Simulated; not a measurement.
**Run report: Th₄GeSi, geometry relaxation**

Th₄GeSi (I422, 6 atoms in the cell), computed with DFT PBEsol, scalar-relativistic, plane waves, PAW, no spin polarisation.

The structure derives from a Materials Project entry. It belongs to a series of runs on one base structure; here: volume 26.410 Å³/atom. Figures and captions count atoms from 1; the log counts them from 0 in places.

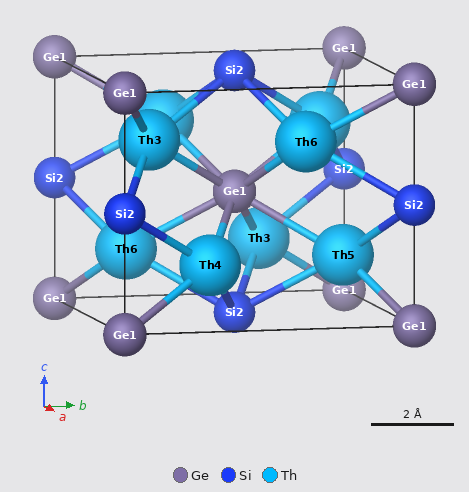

Figure 1. The starting structure (ball-and-stick view of the cell 2 times as large as that of the calculation, set on its symmetry axes, seen slightly off an axis; atoms are numbered from 1 in the order of the input).

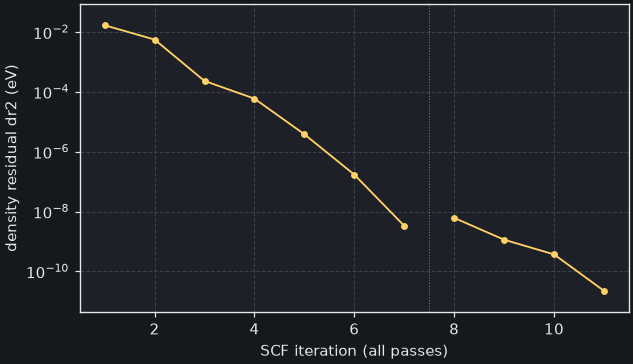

Figure 2. Convergence of the self-consistent field: density residual dr2 against the SCF iteration. The dotted lines part the SCF passes of the relaxation: geometry steps, rejected trials and re-solves on a re-selected basis. The passes take 7 and 4 iterations.

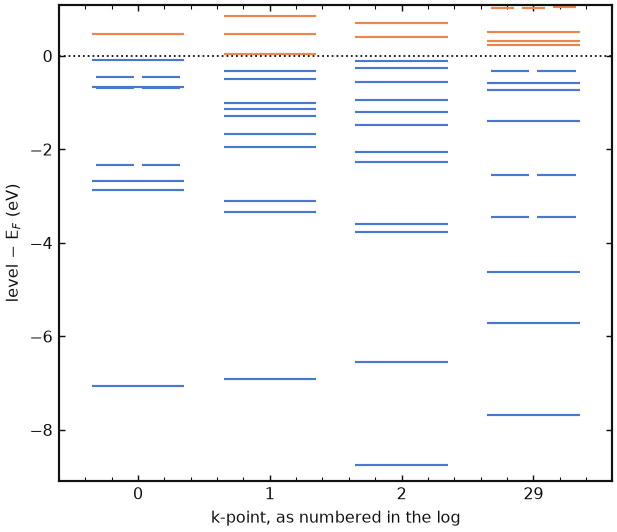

Figure 3. Kohn–Sham levels near the Fermi level (dotted) at the few k-points that the log prints; levels within 0.02 eV of each other stand side by side. The system is metallic on the full mesh.

The input that produced these results follows, with the program's output.

**Input**
```yaml
crystal:
  lattice:
    - [-3.6458437571, 3.6458437571, 2.9802995855]
    - [3.6458437571, -3.6458437571, 2.9802995855]
    - [3.6458437571, 3.6458437571, -2.9802995855]
  atoms:
    - { symbol: Ge, position: [0.0, 0.0, 0.0] }
    - { symbol: Si, position: [0.5, 0.5, 0.0] }
    - { symbol: Th, position: [0.9153786562, 0.4153786562, 0.8307573125] }
    - { symbol: Th, position: [0.5846213438, 0.0846213438, 0.1692426875] }
    - { symbol: Th, position: [0.0846213438, 0.9153786562, 0.5] }
    - { symbol: Th, position: [0.4153786562, 0.5846213438, 0.5] }
basis:
  ecutwfc: 420
  ecutrho_ratio: 4
kpoints:
  mp_grid: { grid: [6, 6, 6] }
hamiltonian:
  xc: pbesol
scf:
  occupations: { method: gaussian, width: 0.05 }
output:
  forces: true
  stress: true
  eigenvalues: true
relax:
  f_tol: 0.01
  max_steps: 40
  cell: { stress_tol: 0.1, fix: [volume] }
```

Command:
```bash
dft run input.yaml --threads 8 --pin off --max-ram 12288MiB --backend cpu --events-out ev --progress --plain --runs-dir out
```

**What the program printed**
```
Engine: dft, x86_64-unknown-linux-gnu
Pseudopotentials: kind: paw
Pseudopotential: Ge, paw, valence charge 14, recommended cutoff 420 eV (normal), Ge.paw
Pseudopotential: Si, paw, valence charge 4, recommended cutoff 420 eV (normal), Si.paw
Pseudopotential: Th, paw, valence charge 12, recommended cutoff 420 eV (normal), Th.paw
Functional definition: PBEsol
  exchange = pbesol_x
  correlation = pbesol_c
Crystal: 6 atoms, lattice volume = 158.459 Å³
Basis set: ecut = 420 eV, 3089 PW (Γ), exchange–correlation on 80×80×80 points (8 copies of the dense FFT grid, shifted against one another)
Bands: 40, of which v1, the nominal top of the filled ones, is band 33 counted from 1 (32 counted from 0)
Symmetry: 8 space group operations
Space group: I422 (ITA 97), of the structure as read, at distance tolerance 5.4e-5 Å
k-points: 30 of 216 (time reversal used)
Non-local potential: Ge, projectors of the file, l = 0: 2, l = 1: 2, l = 2: 3, l = 3: 1
Non-local potential: Si, projectors of the file, l = 0: 2, l = 1: 2, l = 2: 2
Non-local potential: Th, projectors of the file, l = 0: 3, l = 1: 2, l = 2: 2, l = 3: 3
PAW form: soft (Blöchl's): semilocal exchange-correlation on the pseudo side does not see the compensation charge
PAW frozen core: Ge, regenerated for the run's functional, and the local potential with it (the file was generated under x = pbe(κ = 0.804, μ = 0.2195149727645171), c = pbe(β = 0.06672455060314922))
PAW frozen core: Si, regenerated for the run's functional, and the local potential with it (the file was generated under x = pbe(κ = 0.804, μ = 0.2195149727645171), c = pbe(β = 0.06672455060314922))
PAW frozen core: Th, regenerated for the run's functional, and the local potential with it (the file was generated under x = pbe(κ = 0.804, μ = 0.2195149727645171), c = pbe(β = 0.06672455060314922))
PAW one-centre angular grid: Ge, 590 points (default); XC on 64 Gauss nodes
PAW one-centre angular grid: Si, 110 points (default); XC on 64 Gauss nodes
PAW one-centre angular grid: Th, 590 points (default); XC on 64 Gauss nodes
Initial density: superposition of atomic densities (neutral atoms: chi_scale 0, normalization atom), corrected by the library's trained network
Initial wavefunctions: pseudopotential atomic-orbital guess
Functional: x = pbesol(κ = 0.804, μ = 0.12345679012345678), c = pbesol(β = 0.046)
SCF iter   1: F=—  HF=-57102.920225 eV  |F-HF|=—  |Δ(HF+E_count)|=         —  Δρ=4.06e-3  dr2=1.69e-2  ethr=1.77e-3  ⟨swp⟩=5.9  Hψ=5249  notcnv=0
preconditioner: auto → Kerker (q_TF=auto, 2.358 Å⁻¹)  [metal: Δε(μ)=0.007 eV  Ē_g=10.950 eV  σ=0.050 eV  W_gap=0.08  n_scr=34 (ndim 8)  ℏωp=20.4 eV  f_vac=0.000  D(μ)=4.23/eV (n_scr^D=34)]
SCF iter   2: F=—  HF=-57102.915689 eV  |F-HF|=—  |Δ(HF+E_count)|=   4.54e-3  Δρ=2.36e-3  dr2=5.61e-3  ethr=2.56e-5  ⟨swp⟩=2.3  Hψ=2411  notcnv=0  defer=11
SCF iter   3: F=—  HF=-57102.915795 eV  |F-HF|=—  |Δ(HF+E_count)|=   1.06e-4  Δρ=4.59e-4  dr2=2.32e-4  ethr=8.50e-6  ⟨swp⟩=2.0  Hψ=2015  notcnv=0  defer=11
SCF iter   4: F=—  HF=-57102.915571 eV  |F-HF|=—  |Δ(HF+E_count)|=   2.24e-4  Δρ=2.00e-4  dr2=5.94e-5  ethr=3.52e-7  ⟨swp⟩=2.0  Hψ=1903  notcnv=0  defer=11
SCF iter   5: F=—  HF=-57102.915554 eV  |F-HF|=—  |Δ(HF+E_count)|=   1.71e-5  Δρ=5.07e-5  dr2=3.83e-6  ethr=9.01e-8  ⟨swp⟩=2.0  Hψ=2010  notcnv=0  defer=11
SCF iter   6: F=—  HF=-57102.915553 eV  |F-HF|=—  |Δ(HF+E_count)|=   4.79e-7  Δρ=1.19e-5  dr2=1.71e-7  ethr=5.80e-9  ⟨swp⟩=2.6  Hψ=1927  notcnv=0  defer=11
SCF iter   7: F=-57102.915553 eV  HF=-57102.915553 eV  |F-HF|=5.97e-10  |Δ(HF+E_count)|=   3.43e-8  Δρ=1.55e-6  dr2=3.32e-9  ethr=1.52e-10  ⟨swp⟩=12.2  Hψ=5447  notcnv=0
SCF 1 converged in 7 iterations: F = -57102.915553 eV  dr2 = 3.32e-9
  greatest PAW one-centre occupation: 0.998 electrons in one spin orbital (limit 2), on the Ge atom at site 0 (counted from 0), in its partial waves of l = 2
relax step   1: F+E_penalty+E_count = -57102.91555325 eV  Δ(F+E_penalty+E_count) = +0.000e0 eV  max|allowed force component| = 2.066e-3 eV/Å  Δτ_max = 0.0000 Å  P = -0.113 GPa  Ω = 158.459 Å³  fix = [volume]  reactions: volume -0.113 GPa  (7 SCF iters, dr2 threshold 1.00e-7 eV, accepted)
Initial density: handed on by an earlier stage of this run
Initial wavefunctions: pseudopotential atomic-orbital guess (no wavefunctions were taken with the density)
iter 1 solved again at ethr=2.02e-7 eV; its pass at ethr=3.10e-3 eV (dr2=1.33e-4 eV) is discarded
SCF iter   1: F=—  HF=-57102.915559 eV  |F-HF|=—  |Δ(HF+E_count)|=         —  Δρ=1.84e-6  dr2=6.12e-9  ethr=2.02e-7  ⟨swp⟩=3.9  Hψ=8902  notcnv=0
eigensolver tolerance schedule: the retry pair's looser diagonalisation over-reported the residual by 21805.22 of it (diagonalisation noise at an unbounded share of the residual, at the tolerance the schedule requests for it); recorded, not acted on — ethr = c·dr2/N_el stays at c = 1.0e-1
preconditioner: auto → Kerker (q_TF=auto, 2.358 Å⁻¹)  [metal: Δε(μ)=0.007 eV  Ē_g=10.947 eV  σ=0.050 eV  W_gap=0.08  n_scr=34 (ndim 8)  ℏωp=20.4 eV  f_vac=0.000  D(μ)=4.34/eV (n_scr^D=34)]
SCF iter   2: F=—  HF=-57102.915553 eV  |F-HF|=—  |Δ(HF+E_count)|=   5.63e-6  Δρ=9.66e-7  dr2=1.14e-9  ethr=9.27e-12  ⟨swp⟩=3.9  Hψ=3046  notcnv=0
SCF iter   3: F=—  HF=-57102.915553 eV  |F-HF|=—  |Δ(HF+E_count)|=  1.16e-10  Δρ=5.26e-7  dr2=3.68e-10  ethr=1.00e-12  ⟨swp⟩=9.8  Hψ=5181  notcnv=0
SCF iter   4: F=-57102.915553 eV  HF=-57102.915553 eV  |F-HF|=3.64e-11  |Δ(HF+E_count)|=  2.91e-11  Δρ=1.20e-7  dr2=2.23e-11  ethr=1.00e-12  ⟨swp⟩=4.0  Hψ=3672  notcnv=0
SCF 2 converged in 4 iterations: F = -57102.915553 eV  dr2 = 2.23e-11
relax step   2: F+E_penalty+E_count = -57102.91555325 eV  Δ(F+E_penalty+E_count) = -6.767e-10 eV  max|allowed force component| = 2.063e-3 eV/Å  Δτ_max = 0.0000 Å  P = -0.113 GPa  Ω = 158.459 Å³  fix = [volume]  reactions: volume -0.113 GPa  stress off target by 3.22e-2 GPa on what of the cell is left free  SCF on the basis re-selected at this cell (its energy is not comparable with the rows above)  (4 SCF iters)
basis re-selected at this cell: Δ(F+E_penalty+E_count) = -6.767e-10 eV, ΔP = -0.000 GPa vs the last step (what re-selecting the basis moved, of the pressure what is left beyond the Pulay correction that the steps carried, after the strain that the cell walked since its last selection, with what the two solves' SCF thresholds leave and, on support functions, any second-order correction that the steps lacked; it is no measure of the basis error at this ecutwfc). This SCF's stress stands 3.22e-2 GPa from its target on what of the cell is left free (relax.cell.stress_tol is 1.00e-1 GPa) and its largest allowed force component is 2.06e-3 eV/Å (relax.f_tol is 1.00e-2 eV/Å): within both
SCF converged after 4 iterations
Free energy (F): -57102.915553 eV
Harris-Foulkes:  -57102.915553 eV  (|F-HF|=3.64e-11)
Internal energy: -57102.910133 eV  (E = F + TS)
E sigma→0 (E₀):  -57102.912843 eV
Entropy (-TS):   -0.005420 eV (-0.903 meV/atom)
Fermi energy:    14.738833 eV
--- Per-component energies (eV) ---
  E_band       = -57.325762
  E_kinetic    = 1055.843822
  E_local      = -3822.610833  (includes V_loc(G=0)·N_el)
  E_nonlocal   = 1080.078600
  E_hartree    = 1479.844837
  E_xc         = -1678.128276
  E_vxc        = -828.960913  (∫ρ·V_xc dr)
  E_paw        = -49970.078117  (= ΣΔE_a)
  E_vpaw       = -501.366654  (= ΣTr[D̂ρ^β])
  E_aug_tail   = 0.000309  (compensation charges beyond the density's cutoff)
  E_ewald      = -5249.359286
  E_core_change = 1.498811  (= ΣΔE_core)
  E_smearing   = -0.005420  (= −TS)
  E_closure    = 0.000000  (closes the sum)
  Σ components = -57102.915553   (vs F -57102.915553, Δ=0.00e0)
--- Forces (eV/Å), atoms counted from 1 ---
  atom   1  Ge     0.00000000     0.00000000     0.00000000
  atom   2  Si     0.00000000     0.00000000     0.00000000
  atom   3  Th     0.00206261     0.00206261     0.00000000
  atom   4  Th    -0.00206261    -0.00206261     0.00000000
  atom   5  Th     0.00206261    -0.00206261     0.00000000
  atom   6  Th    -0.00206261     0.00206261     0.00000000
  max |Σ_I F_I| component: 4.16e-17 eV/Å
--- Stress (GPa, compression-positive) ---
       -0.096447       0.000000       0.000000
        0.000000      -0.096447       0.000000
        0.000000       0.000000      -0.144677
  P = ⅓ Tr σ = -0.1125 GPa (-1.125 kbar)
--- Band table (eV; the first three rows and the last of 30) ---
  k-point 0: bands = ["-24.6843", "-24.5576", "-24.4447", "-24.4447", "-9.0379", "-9.0339", "-9.0339", "-8.9737", "-8.9698", "-3.2175", "-3.0493", "-3.0493", "-2.9764", "-2.9157", "-2.9157", "-2.5935", "-2.3181", "-2.2020", "-1.7398", "-1.7398", "-1.5913", "5.2999", "7.6732", "11.8761", "12.0547", "12.4063", "12.4063", "14.0462", "14.0462", "14.0732", "14.2881", "14.2881", "14.6524", "15.2086", "15.8537", "16.1124", "16.1541", "16.2568", "16.3178", "16.3178"]
  k-point 1: bands = ["-24.6729", "-24.5586", "-24.4555", "-24.4447", "-9.0381", "-9.0350", "-9.0337", "-8.9742", "-8.9693", "-3.1991", "-3.1172", "-3.1049", "-3.0519", "-2.9113", "-2.7112", "-2.5332", "-2.2684", "-2.2147", "-1.8809", "-1.7372", "-1.6146", "5.5191", "7.8244", "11.3979", "11.6346", "12.7903", "13.0619", "13.4577", "13.6034", "13.7367", "14.2415", "14.4062", "14.7778", "15.1973", "15.5855", "15.8793", "16.1019", "16.1433", "16.1703", "16.3938"]
  k-point 2: bands = ["-24.6461", "-24.5596", "-24.4822", "-24.4448", "-9.0384", "-9.0372", "-9.0334", "-8.9754", "-8.9683", "-3.2230", "-3.1726", "-3.0780", "-3.0562", "-2.8519", "-2.6190", "-2.5337", "-2.3127", "-2.1091", "-2.0122", "-1.7467", "-1.6890", "5.9872", "8.1833", "10.9653", "11.1399", "12.4773", "12.6880", "13.2520", "13.5388", "13.8019", "14.1762", "14.4730", "14.6235", "15.1388", "15.4501", "16.0966", "16.1008", "16.1541", "16.1670", "16.3054"]
  k-point 29: bands = ["-24.5577", "-24.5577", "-24.5108", "-24.5081", "-9.0391", "-9.0376", "-9.0376", "-8.9782", "-8.9657", "-3.6135", "-3.3217", "-3.2591", "-2.6747", "-2.6413", "-2.6413", "-2.3795", "-2.0946", "-2.0475", "-2.0475", "-1.8292", "-1.8292", "7.0539", "9.0330", "10.1066", "11.2984", "11.2984", "12.1971", "12.1971", "13.3389", "14.0043", "14.1636", "14.4142", "14.4142", "14.9651", "15.0570", "15.2458", "15.7705", "15.7705", "15.7785", "15.8728"]
--- Relaxed structure (1 steps of the walk, 1 accepted, 1 SCFs on fresh bases) ---
  F+E_penalty+E_count = -57102.91555325 eV   max|allowed force component| = 2.063e-3 eV/Å   (the final SCF, on the basis selected at the relaxed cell)
  cell:  # Å, volume = 158.4587 Å³
    - [-3.6458437571, 3.6458437571, 2.9802995855]
    - [3.6458437571, -3.6458437571, 2.9802995855]
    - [3.6458437571, 3.6458437571, -2.9802995855]
  atoms:
    - { symbol: Ge, position: [0.0, 0.0, 0.0] }
    - { symbol: Si, position: [0.49999999999999994, 0.49999999999999994, 0.0] }
    - { symbol: Th, position: [0.915378656225, 0.41537865622500003, 0.8307573124500001] }
    - { symbol: Th, position: [0.584621343775, 0.08462134377499991, 0.16924268755000002] }
    - { symbol: Th, position: [0.084621343775, 0.915378656225, 0.5] }
    - { symbol: Th, position: [0.41537865622500003, 0.584621343775, 0.5] }
```

**Trajectory as extended XYZ (Å, eV, eV/Å), 2 frames, from step=1 to step=2**
```
6
Lattice="-3.6458 3.6458 2.9803 3.6458 -3.6458 2.9803 3.6458 3.6458 -2.9803" Properties=species:S:1:pos:R:3:forces:R:3 step=1 energy=-57102.91555 pressure_GPa=-0.11
Ge    0.0000    0.0000    0.0000    0.0000   0.0000   0.0000
Si    0.0000    0.0000    2.9803    0.0000   0.0000   0.0000
Th    1.2059    4.8517    1.4902    0.0021   0.0021   0.0000
Th   -1.2059    2.4400    1.4902   -0.0021  -0.0021   0.0000
Th    4.8517   -1.2059    1.4902    0.0021  -0.0021   0.0000
Th    2.4400    1.2059    1.4902   -0.0021   0.0021   0.0000
6
Lattice="-3.6458 3.6458 2.9803 3.6458 -3.6458 2.9803 3.6458 3.6458 -2.9803" Properties=species:S:1:pos:R:3:forces:R:3 step=2 energy=-57102.91555 pressure_GPa=-0.11
Ge    0.0000    0.0000    0.0000    0.0000   0.0000   0.0000
Si    0.0000    0.0000    2.9803    0.0000   0.0000   0.0000
Th    1.2059    4.8517    1.4902    0.0021   0.0021   0.0000
Th   -1.2059    2.4400    1.4902   -0.0021  -0.0021   0.0000
Th    4.8517   -1.2059    1.4902    0.0021  -0.0021   0.0000
Th    2.4400    1.2059    1.4902   -0.0021   0.0021   0.0000
```

**Summary**

| quantity | value |
| --- | --- |
| outcome | converged |
| space group (tolerance 0.01 Å) | I422 (97) |
| electrons treated | 66 |
| free energy | −57102.9156 eV |
| Fermi energy | 14.739 eV |
| gap on the k-point mesh | none (metallic) |
| pressure | −0.11 GPa |
| final volume | 158.46 Å³ |
| largest force (length of the vector) at the end | 0.003 eV/Å |
| final cell | a = 5.955 Å, b = 5.955 Å, c = 5.955 Å, α = 104.50°, β = 104.50°, γ = 119.94° |
| hardware | 8 threads of AMD EPYC (Zen 3), 64 GiB of memory available, shared host |
| wall time | 5.6 s (CPU time 40 s) |
| peak memory | 0.78 GiB |

**Remarks**

Spin–orbit coupling is left out, which matters for Th.
